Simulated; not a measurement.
# Zone-centre vibrations of CdS

Greenockite (CdS) in the hexagonal space group P6₃mc, a = 4.197 Å and c = 6.829 Å. Zone-centre modes computed with PBE by linear response (a plane-wave cutoff of 420 eV and 9 × 9 × 4 k-points), at the computed lattice constants. Each line is drawn with a width of 6 cm⁻¹, chosen for the plot; the lines are those of transverse modes, and the longitudinal ones of polar modes lie higher.

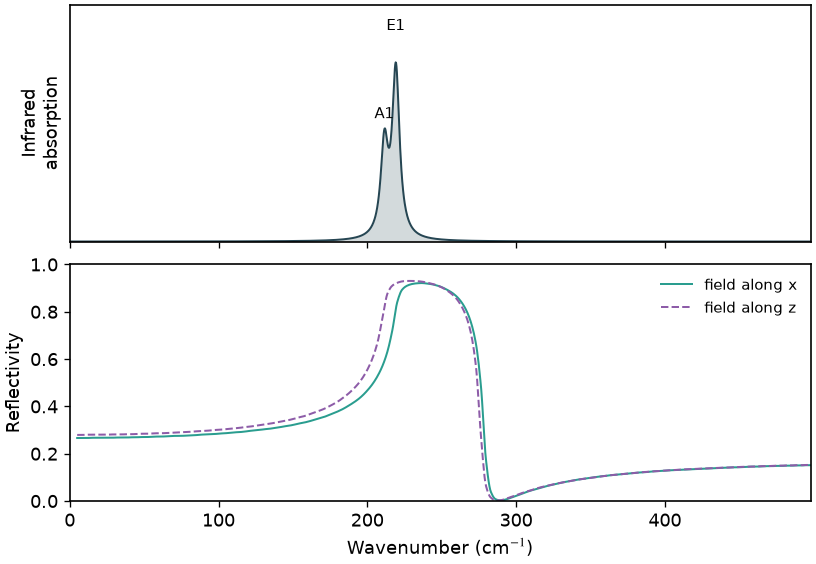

## Questions

1. At which wavenumber is the strongest infrared line?
2. How many lines does the infrared spectrum show, counting those above 3 % of the strongest?

## Answers

1. 219.2 cm⁻¹.
2. Two, although there are 9 optical modes at the zone centre.

```
frequency (cm⁻¹)  modes  infrared (strongest = 100)
            43.4      2                           0
           128.8      1                           0
           211.5      1                          54
           219.2      2                         100
           231.5      2                           0
           280.1      1                           0
```

With the field along x more than 80 % of the light is reflected from about 220 to 265 cm⁻¹: the reststrahlen band. The reflectivity treats each mode as an oscillator whose damping is assumed to be 2 % of its frequency.

Measured cost: 3.9 min on 4 threads of Intel Xeon at 2.50GHz (Skylake/Cascade Lake), shared host (DFPT phonons, PBE, CdS, 4 atoms, k-mesh 9×9×4, cutoff 420 eV).
